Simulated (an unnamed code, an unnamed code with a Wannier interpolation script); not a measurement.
Related calculations, starting from SiC (Moissanite).

```
Si C
1.0
     3.07600    0.00000    0.00000
    -1.53800    2.66389    0.00000
     0.00000    0.00000    5.04800
Si C
2 2
Direct
  0.33333 0.66667 0.00457
  0.66667 0.33333 0.50457
  0.33333 0.66667 0.38043
  0.66667 0.33333 0.88043
```

Geometry: measured cell, hydrostatic strain, ions relaxed with LDA. The runs that relaxed it are not among those shown. PAW set soft_2, made with PBE.

Wannier-interpolated G0W0 bands on LDA under hydrostatic strain (9×9×4 mesh, 190 empty bands, screening to 160 eV); levels count from the valence top. The strain is equal on all axes where it is called hydrostatic, and the count of bands follows a fixed energy. Program: unnamed code.

```tsv
run	strain (%)	LDA gap (eV)	G0W0 gap (eV)
-2 %	-2	2.054	3.011
-1 %	-1	2.111	3.054
+0 %	0	2.166	3.096
+2 %	2	2.270	3.168
```

**Question.** Fit the last column against the strain by a straight line and predict the withheld run, +1 % (strain = 1). How good is the prediction?

Least squares: the means are x = -0.25 and y = 3.082 eV; Σ(x − x̄)(y − ȳ) = 0.3423 and Σ(x − x̄)² = 8.75, so the slope is 0.03911.

G0W0: 3.092 +0.0391 x eV, with an r.m.s. residual of 0.003 eV. It predicts 3.131 eV; the run gave 3.133 eV, a miss of +0.002 eV, 1 % of the range of the series. The prediction is good.

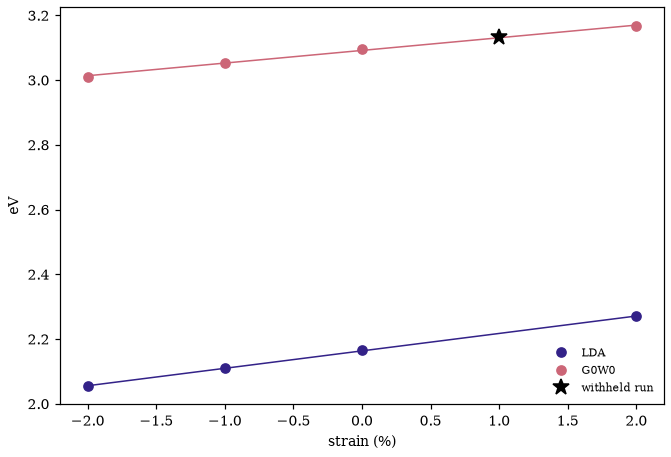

The fit and the withheld run.

The slopes are +54 (LDA) and +39 (G0W0) meV per % of length; a third of that, times 100, is the volume deformation potential of the gap, 1.3 eV in G0W0.

Limits: not at the basis limit.

Wall times in the study that this comes from, which may hold more runs than are used here (unnamed code, LDA, SiC, 4 atoms, k-mesh 9×9×4, cutoff 420 eV), all on 1 × NVIDIA GB200 (shared by up to 2 runs) with 16 threads of Arm Neoverse V2, shared host:

| run | empty bands | screening cutoff | frequencies | runs | wall time |
| --- | --- | --- | --- | --- | --- |
| SCF and bands | – | – | – | 5 | 1.2 to 2 s each |
| SCF and Wannier overlaps (not converged) | – | – | – | 4 | 56 to 57 s each |
| SCF and Wannier overlaps | – | – | – | 5 | 4.5 to 13 s each |
| G0W0 | 190 | 160 eV | contour deformation | 1 | 20 s |
| SCF and Wannier overlaps (ended with an error) | – | – | – | 4 | 1.6 to 4.3 s each |
| G0W0 | 195 | 160 eV | contour deformation | 1 | 22 s |
| G0W0 | 184 | 160 eV | contour deformation | 1 | 35 s |
| G0W0 | 201 | 160 eV | contour deformation | 1 | 30 s |
| G0W0 | 178 | 160 eV | contour deformation | 1 | 18 s |

[Paths, hosts, dates, memory and timing lines, banners, echoed tables and standing remarks are left out of the program output.]

[Logs are printed without paths, hosts, clocks, repeated set-up lines and the standing remarks that a program may print on its own settings, such as how far it seeks lower states.]

[Runs of the session that timed out or met a known fault of the program may be left out.]

[Hosts, paths, dates, database ids (printed as entryN), source tags and the programs' standing remarks are cut or masked in the printed files.]
